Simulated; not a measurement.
Zr₆BS₁₂: single-point calculation (part 1 of 2)

- system: Zr₆BS₁₂ (slab, 19 atoms in the cell)
- method: DFT, PBE, dispersion d3bj, plane waves, PAW, spin-polarised

The structure derives from an entry of the Crystallography Open Database. Figures and captions count atoms from 1; the log counts them from 0 in places.

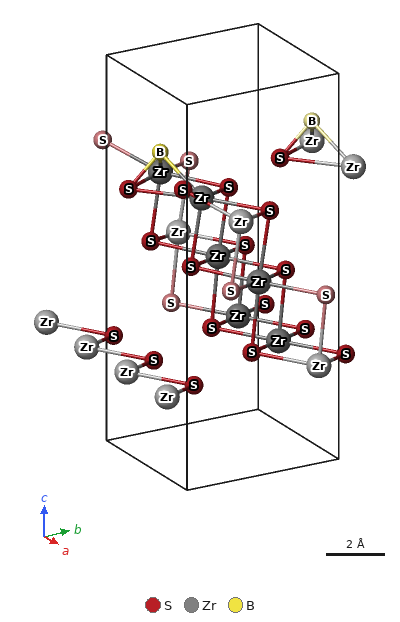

**Figure 1.** The structure (ball-and-stick view of the cell of the calculation, with the vacuum cut short, seen slightly off an axis; neighbours outside the cell are drawn fainter). An atom can appear more than once, as a periodic image.

Results in brief:

| quantity | value |
| --- | --- |
| outcome | converged |
| electrons treated | 147 |
| free energy | −36109.7627 eV |
| Fermi energy | −0.258 eV |
| gap on the k-point mesh | 0.20 eV |
| net moment of the cell | 1.00 μB |
| integrated absolute moment | 1.12 μB |
| largest force (length of the vector) | 2.193 eV/Å |
| hardware | 4 threads of Intel Xeon (Granite Rapids), 32 GiB of memory available, shared host |
| wall time | 79 s (CPU time 5 min) |
| peak memory | 2.8 GiB |

Remarks:

Settings chosen away from the usual ones: scf.eigensolver.kind set to davidson; scf.n_extra_bands set to 4.

Input:
```yaml
crystal:
  lattice:
    - [7.2700394062, 0.0, 0.0]
    - [-1.8175098515, 6.5314501774, 0.0]
    - [0.0, 0.0, 24.9472527378]
  atoms:
    - { symbol: S, position: [0.5102705211, 0.0410820845, 0.3407188795] }
    - { symbol: S, position: [0.0102705211, 0.0410820845, 0.3407188795] }
    - { symbol: Zr, position: [0.1919241501, 0.7676966006, 0.3493525103] }
    - { symbol: Zr, position: [0.6919241501, 0.7676966006, 0.3493525103] }
    - { symbol: S, position: [0.3735777792, 0.4943111166, 0.3579861411] }
    - { symbol: S, position: [0.8735777792, 0.4943111166, 0.3579861411] }
    - { symbol: S, position: [0.7021946713, 0.8087786851, 0.4512817951] }
    - { symbol: S, position: [0.2021946713, 0.8087786851, 0.4512817951] }
    - { symbol: Zr, position: [0.3835359971, 0.5329736418, 0.4604912837] }
    - { symbol: Zr, position: [0.8838994515, 0.5360180288, 0.4594598118] }
    - { symbol: S, position: [0.5655629091, 0.2574426145, 0.4713374055] }
    - { symbol: S, position: [0.0627190786, 0.257835688, 0.4717158456] }
    - { symbol: S, position: [0.8981480758, 0.6002203792, 0.5614120293] }
    - { symbol: S, position: [0.400259103, 0.5935051792, 0.5593536232] }
    - { symbol: Zr, position: [0.5891171576, 0.3161232645, 0.5703361174] }
    - { symbol: Zr, position: [0.0689576076, 0.3195661442, 0.5704541406] }
    - { symbol: S, position: [0.7744228393, 0.0941802447, 0.6059071022] }
    - { symbol: S, position: [0.2548284344, 0.0095681196, 0.5728011505] }
    - { symbol: B, position: [0.2971737149, 0.1965353775, 0.6213435294], spin: 1.0 }
basis:
  ecutwfc: 420
kpoints:
  mp_grid: { grid: [4, 4, 1] }
hamiltonian:
  xc: pbe
  dispersion: d3bj
scf:
  occupations: { method: gaussian, width: 0.05 }
  eigensolver: { kind: davidson }
  n_extra_bands: 4
output:
  forces: true
  eigenvalues: true
magnetization:
  spin_polarized: true
efield:
  axis: 3
  dipole_correction: true
  ramp_width: 0.04
```

Launched with:
```bash
dft run input.yaml --threads 4 --pin off --max-ram 10240MiB --backend cpu --events-out ev --progress --plain --runs-dir out
```

Log:
```
Warning: the band count 78 (scf.n_extra_bands) hosts the net moment |M| = 1.0000 μB (N_el = 147) but caps the reachable moment at 2·n_bands − N_el = 9.0000 μB, below the 93 bands that the automatic rule leaves for it — a moment growing past the seed, or the majority channel's smearing tail, pins there with fewer empty majority states than that count leaves; raise or omit scf.n_extra_bands unless the cap is intended
scf.n_extra_bands = 4 over 74 filled bands (N_el = 147.0): the run solves 78 bands
Engine: dft, x86_64-unknown-linux-gnu
Pseudopotentials: kind: paw
Pseudopotential: S, paw, valence charge 6, recommended cutoff 420 eV (normal), S.paw
Pseudopotential: Zr, paw, valence charge 12, recommended cutoff 420 eV (normal), Zr.paw
Pseudopotential: B, paw, valence charge 3, recommended cutoff 420 eV (normal), B.paw
Functional definition: PBE
  parameter kappa = 0.804
  parameter beta = 0.06672455060314922
  exchange = pbe_x(kappa = kappa, mu = beta*pi^2/3)
  correlation = pbe_c(beta = beta)
Crystal: 19 atoms, lattice volume = 1184.593 Å³
Basis set: ecut = 420 eV, 23155 PW (Γ), exchange–correlation on 100×96×360 points (8 copies of the dense FFT grid, shifted against one another)
Bands: 78, of which v1, the nominal top of the filled ones, is band 74 counted from 1 (73 counted from 0)
Symmetry: 1 space group operations
k-points: 10 of 16 (time reversal used)
Non-local potential: S, projectors of the file, l = 0: 2, l = 1: 2, l = 2: 2
Non-local potential: Zr, projectors of the file, l = 0: 3, l = 1: 2, l = 2: 2, l = 3: 2
Non-local potential: B, projectors of the file, l = 0: 2, l = 1: 2, l = 2: 1
PAW form: soft (Blöchl's): semilocal exchange-correlation on the pseudo side does not see the compensation charge
PAW one-centre angular grid: S, 110 points (default); XC on 64 Gauss nodes
PAW one-centre angular grid: Zr, 590 points (default); XC on 64 Gauss nodes
PAW one-centre angular grid: B, 110 points (default); XC on 64 Gauss nodes
Initial density: superposition of atomic densities (neutral atoms: chi_scale 0, normalization atom)
Starting moments: Σ|m| = 1 μB on 1 of 19 sites
Initial wavefunctions: pseudopotential atomic-orbital guess
Functional: x = pbe(κ = 0.804, μ = 0.2195149727645171), c = pbe(β = 0.06672455060314922)
iter 1 solved again at ethr=1.57e-2 eV; its pass at ethr=1.00e-1 eV (dr2=2.31e1 eV) is discarded
SCF iter   1: F=—  HF=-36113.091098 eV  |F-HF|=—  |Δ(HF+E_count)|=         —  Δρ=1.65e-2 (↑1.56e-2 ↓1.65e-2)  dr2=2.32e1  dr2_m=7.35e-2  M=0.353 μB ∫|m|=0.419 μB  β_m=0.46  ethr=1.57e-2  p=-0.000 e·Å  D=-7.89e-8 V/Å  ΔV_dip=0.00 eV  dr2_dipole=1.68e-2  V_vac-E_F(+/−)=6.05/6.05 eV  ⟨swp⟩=2.0  Hψ=7780  notcnv=0
Mixer restart at iter 1: flushing history
efield: sawtooth ramp at fractional position 0.9610 (placed from the atoms, in the widest stretch of the axis that holds none; the zero of the levels goes with the place), width 0.0400; the density the first Hamiltonian is built on has a dipole p = -0.000 e·Å; the dipole correction subtracts the counter field D = -7.89e-8 V/Å, which shifts the + side's vacuum level by +0.00 eV against the − side's; the planar-averaged density in the ramp window peaks in size at 7.0e-8 e/Å³
preconditioner: auto → LDOS  [metal: Δε(μ)=0.027 eV  Ē_g=6.773 eV  σ=0.050 eV  W_gap=0.29  n_scr=138 (ndim 8)  ℏωp=10.7 eV  f_vac=0.586  D(μ)=10.16/eV (n_scr^D=46)]
spin=Collinear: LDOS preconditioning applied to the charge; magnetization (m = ρ↑ − ρ↓) channel mixes plain (no charge-response kernel on spin).
SCF iter   2: F=—  HF=-36109.277314 eV  |F-HF|=—  |Δ(HF+E_count)|=    3.81e0  Δρ=9.50e-3 (↑9.00e-3 ↓9.50e-3)  dr2=6.57e0  dr2_m=2.36e-2  M=0.590 μB ∫|m|=0.628 μB  β_m=0.44  ethr=1.57e-2  p=-0.106 e·Å  D=-1.63e-2 V/Å  ΔV_dip=0.41 eV  dr2_dipole=1.77e-2  V_vac-E_F(+/−)=5.60/5.20 eV  ⟨swp⟩=3.0  Hψ=3244  notcnv=0
density mixer auto → msr1: a metal under ldos (density of states about μ 0.48 of a free-electron gas's, 138 screened modes)
SCF iter   3: F=—  HF=-36109.828428 eV  |F-HF|=—  |Δ(HF+E_count)|=   5.51e-1  Δρ=4.84e-3 (↑4.84e-3 ↓4.51e-3)  dr2=1.27e0  dr2_m=1.46e-2  M=0.936 μB ∫|m|=0.977 μB  β_m=0.57  ethr=4.47e-3  p=-0.147 e·Å  D=-2.24e-2 V/Å  ΔV_dip=0.56 eV  dr2_dipole=7.95e-3  V_vac-E_F(+/−)=5.20/4.64 eV  ⟨swp⟩=8.1  Hψ=4733  notcnv=0
SCF iter   4: F=—  HF=-36109.804332 eV  |F-HF|=—  |Δ(HF+E_count)|=   2.41e-2  Δρ=2.49e-3 (↑2.40e-3 ↓2.49e-3)  dr2=5.55e-1  dr2_m=6.28e-3  M=0.999 μB ∫|m|=1.058 μB  β_m=0.54  ethr=8.63e-4  p=-0.193 e·Å  D=-2.95e-2 V/Å  ΔV_dip=0.74 eV  dr2_dipole=7.78e-6  V_vac-E_F(+/−)=4.99/4.25 eV  ⟨swp⟩=7.7  Hψ=4623  notcnv=0
SCF iter   5: F=—  HF=-36109.758279 eV  |F-HF|=—  |Δ(HF+E_count)|=   4.61e-2  Δρ=1.26e-3 (↑1.10e-3 ↓1.26e-3)  dr2=9.92e-2  dr2_m=2.11e-3  M=1.000 μB ∫|m|=1.078 μB  β_m=0.51  ethr=3.78e-4  p=-0.157 e·Å  D=-2.40e-2 V/Å  ΔV_dip=0.60 eV  dr2_dipole=3.92e-3  V_vac-E_F(+/−)=5.02/4.42 eV  ⟨swp⟩=7.7  Hψ=4200  notcnv=0
SCF iter   6: F=—  HF=-36109.760369 eV  |F-HF|=—  |Δ(HF+E_count)|=   2.09e-3  Δρ=6.36e-4 (↑5.23e-4 ↓6.36e-4)  dr2=2.66e-2  dr2_m=6.04e-4  M=1.000 μB ∫|m|=1.095 μB  β_m=0.49  ethr=6.74e-5  p=-0.205 e·Å  D=-3.12e-2 V/Å  ΔV_dip=0.78 eV  dr2_dipole=2.30e-3  V_vac-E_F(+/−)=5.04/4.26 eV  ⟨swp⟩=8.6  Hψ=4379  notcnv=0
SCF iter   7: F=—  HF=-36109.760731 eV  |F-HF|=—  |Δ(HF+E_count)|=   3.62e-4  Δρ=3.23e-4 (↑2.36e-4 ↓3.23e-4)  dr2=4.63e-3  dr2_m=2.09e-4  M=1.000 μB ∫|m|=1.104 μB  β_m=0.58  ethr=1.81e-5  p=-0.185 e·Å  D=-2.83e-2 V/Å  ΔV_dip=0.71 eV  dr2_dipole=1.54e-5  V_vac-E_F(+/−)=5.02/4.32 eV  ⟨swp⟩=4.0  Hψ=3533  notcnv=0
SCF iter   8: F=—  HF=-36109.762467 eV  |F-HF|=—  |Δ(HF+E_count)|=   1.74e-3  Δρ=1.18e-4 (↑1.07e-4 ↓1.18e-4)  dr2=7.80e-4  dr2_m=5.62e-5  M=1.000 μB ∫|m|=1.112 μB  β_m=0.52  ethr=3.15e-6  p=-0.186 e·Å  D=-2.83e-2 V/Å  ΔV_dip=0.71 eV  dr2_dipole=2.79e-6  V_vac-E_F(+/−)=5.03/4.32 eV  ⟨swp⟩=4.8  Hψ=4462  notcnv=0
SCF iter   9: F=—  HF=-36109.762542 eV  |F-HF|=—  |Δ(HF+E_count)|=   7.52e-5  Δρ=6.07e-5 (↑6.05e-5 ↓6.07e-5)  dr2=9.39e-5  dr2_m=2.86e-5  M=1.000 μB ∫|m|=1.114 μB  β_m=0.56  ethr=5.31e-7  p=-0.183 e·Å  D=-2.79e-2 V/Å  ΔV_dip=0.70 eV  dr2_dipole=1.01e-5  V_vac-E_F(+/−)=5.03/4.33 eV  ⟨swp⟩=4.3  Hψ=3984  notcnv=0
SCF iter  10: F=—  HF=-36109.762621 eV  |F-HF|=—  |Δ(HF+E_count)|=   7.91e-5  Δρ=3.70e-5 (↑3.70e-5 ↓3.68e-5)  dr2=2.59e-5  dr2_m=1.21e-5  M=1.000 μB ∫|m|=1.116 μB  β_m=0.57  ethr=6.39e-8  p=-0.184 e·Å  D=-2.81e-2 V/Å  ΔV_dip=0.70 eV  dr2_dipole=6.17e-8  V_vac-E_F(+/−)=5.03/4.33 eV  ⟨swp⟩=5.2  Hψ=4454  notcnv=0
SCF iter  11: F=—  HF=-36109.762650 eV  |F-HF|=—  |Δ(HF+E_count)|=   2.93e-5  Δρ=2.45e-5 (↑2.45e-5 ↓2.07e-5)  dr2=7.63e-6  dr2_m=4.83e-6  M=1.000 μB ∫|m|=1.117 μB  β_m=0.64  ethr=1.76e-8  p=-0.184 e·Å  D=-2.81e-2 V/Å  ΔV_dip=0.70 eV  dr2_dipole=3.65e-9  V_vac-E_F(+/−)=5.03/4.33 eV  ⟨swp⟩=5.8  Hψ=4514  notcnv=0
SCF iter  12: F=—  HF=-36109.762667 eV  |F-HF|=—  |Δ(HF+E_count)|=   1.67e-5  Δρ=1.41e-5 (↑1.31e-5 ↓1.41e-5)  dr2=4.47e-6  dr2_m=1.69e-6  M=1.000 μB ∫|m|=1.118 μB  β_m=0.62  ethr=5.19e-9  p=-0.184 e·Å  D=-2.81e-2 V/Å  ΔV_dip=0.70 eV  dr2_dipole=3.31e-8  V_vac-E_F(+/−)=5.03/4.33 eV  ⟨swp⟩=6.0  Hψ=4655  notcnv=0
SCF iter  13: F=—  HF=-36109.762673 eV  |F-HF|=—  |Δ(HF+E_count)|=   5.62e-6  Δρ=8.22e-6 (↑8.22e-6 ↓7.24e-6)  dr2=2.09e-6  dr2_m=5.03e-7  M=1.000 μB ∫|m|=1.119 μB  β_m=0.59  ethr=3.04e-9  p=-0.184 e·Å  D=-2.81e-2 V/Å  ΔV_dip=0.70 eV  dr2_dipole=2.95e-10  V_vac-E_F(+/−)=5.03/4.33 eV  ⟨swp⟩=5.9  Hψ=4491  notcnv=0
SCF iter  14: F=—  HF=-36109.762674 eV  |F-HF|=—  |Δ(HF+E_count)|=   1.15e-6  Δρ=4.36e-6 (↑4.36e-6 ↓3.88e-6)  dr2=3.83e-7  dr2_m=1.56e-7  M=1.000 μB ∫|m|=1.119 μB  β_m=0.60  ethr=1.42e-9  p=-0.184 e·Å  D=-2.81e-2 V/Å  ΔV_dip=0.70 eV  dr2_dipole=2.48e-10  V_vac-E_F(+/−)=5.03/4.33 eV  ⟨swp⟩=5.7  Hψ=4299  notcnv=0
SCF iter  15: F=—  HF=-36109.762674 eV  |F-HF|=—  |Δ(HF+E_count)|=   5.12e-7  Δρ=2.46e-6 (↑2.46e-6 ↓2.42e-6)  dr2=2.81e-7  dr2_m=4.63e-8  M=1.000 μB ∫|m|=1.119 μB  β_m=0.56  ethr=2.61e-10  p=-0.184 e·Å  D=-2.81e-2 V/Å  ΔV_dip=0.70 eV  dr2_dipole=1.32e-8  V_vac-E_F(+/−)=5.03/4.33 eV  ⟨swp⟩=6.0  Hψ=4648  notcnv=0
iter 16 solved again at ethr=1.18e-11 eV; its pass at ethr=1.91e-10 eV (dr2=1.74e-8 eV) is discarded
SCF iter  16: F=—  HF=-36109.762674 eV  |F-HF|=—  |Δ(HF+E_count)|=   1.66e-7  Δρ=1.28e-6 (↑1.28e-6 ↓1.08e-6)  dr2=1.74e-8  dr2_m=1.22e-8  M=1.000 μB ∫|m|=1.119 μB  β_m=0.66  ethr=1.18e-11  p=-0.184 e·Å  D=-2.81e-2 V/Å  ΔV_dip=0.70 eV  dr2_dipole=2.05e-9  V_vac-E_F(+/−)=5.03/4.33 eV  ⟨swp⟩=3.1  Hψ=7256  notcnv=0
SCF iter  17: F=—  HF=-36109.762675 eV  |F-HF|=—  |Δ(HF+E_count)|=   1.09e-7  Δρ=5.21e-7 (↑5.21e-7 ↓4.69e-7)  dr2=1.69e-8  dr2_m=1.41e-9  M=1.000 μB ∫|m|=1.119 μB  β_m=0.56  ethr=1.18e-11  p=-0.184 e·Å  D=-2.81e-2 V/Å  ΔV_dip=0.70 eV  dr2_dipole=1.31e-9  V_vac-E_F(+/−)=5.03/4.33 eV  ⟨swp⟩=6.1  Hψ=5008  notcnv=0
SCF iter  18: F=—  HF=-36109.762675 eV  |F-HF|=—  |Δ(HF+E_count)|=   1.29e-8  Δρ=2.08e-7 (↑2.08e-7 ↓1.81e-7)  dr2=6.51e-10  dr2_m=2.92e-10  M=1.000 μB ∫|m|=1.119 μB  β_m=0.63  ethr=1.15e-11  p=-0.184 e·Å  D=-2.81e-2 V/Å  ΔV_dip=0.70 eV  dr2_dipole=6.77e-12  V_vac-E_F(+/−)=5.03/4.33 eV  ⟨swp⟩=5.0  Hψ=4054  notcnv=0
SCF iter  19: F=-36109.762675 eV  HF=-36109.762675 eV  |F-HF|=1.65e-9  |Δ(HF+E_count)|=   6.54e-9  Δρ=8.77e-8 (↑8.69e-8 ↓8.77e-8)  dr2=3.66e-10  dr2_m=4.45e-11  M=1.000 μB ∫|m|=1.119 μB  ethr=2.25e-12 (applied; sched 1.00e-12)  p=-0.184 e·Å  D=-2.81e-2 V/Å  ΔV_dip=0.70 eV  dr2_dipole=1.89e-12  V_vac-E_F(+/−)=5.03/4.33 eV  ⟨swp⟩=5.0  Hψ=3962  notcnv=0
SCF 1 converged in 19 iterations: F = -36109.762675 eV  dr2 = 3.66e-10
  greatest PAW one-centre occupation: 0.996 electrons in one spin orbital (limit 2), on the Zr atom at site 14 (counted from 0), in its partial waves of l = 0
```
